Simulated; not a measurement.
# SnS₂: what Al Kα photoemission sees of the valence band

Berndtite-2T (SnS₂) in the trigonal space group P3̄m1, a = 3.639 Å and c = 5.868 Å. Computed with LDA (a plane-wave cutoff of 420 eV and 12 × 12 × 6 k-points); the density of states was taken on 12 × 12 × 8 k-points. Each shell's density of states is weighted with its atomic cross section and its angular factor (unpolarised light, analyser at 60°) and broadened (Gaussian of 0.3 eV, Lorentzian of 0.05 eV growing by 0.05 eV per eV of depth).

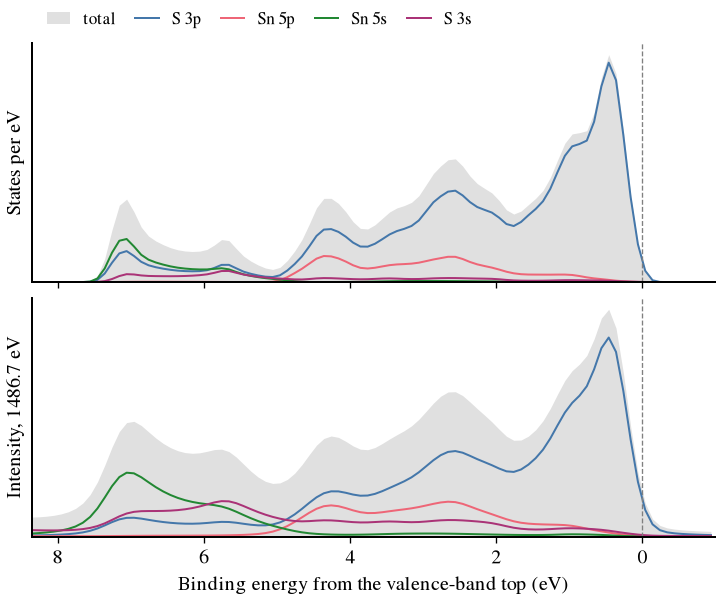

Of the filled states in the plot 74 % are S 3p, but they give 55 % of the intensity that these states yield at 1486.7 eV, since their cross section per electron is small. In the plot the spectrum peaks at 0.5 eV (S 3p, 87 %), 2.6 eV (S 3p, 59 %), 4.3 eV (a mix, S 3p first with 45 %) and 7.0 eV (Sn 5s, 55 %). Other strong lines lie outside the plot: S 3s at 11.4 eV and Sn 4d at 20.9 eV. Measured levels of such inner shells lie deeper. Spin–orbit coupling, left out here, splits the Sn 4d line.

Kohn–Sham levels stand in for ionisation energies here, which is an approximation. The run has no spin–orbit coupling, which matters for Sn.

The run (SCF, fields at the nuclei and DOS, LDA, SnS2, 3 atoms, k-mesh 12×12×6, cutoff 420 eV, dense mesh 12×12×8) took 4.9 s on 4 threads of Arm Neoverse V2, shared host.
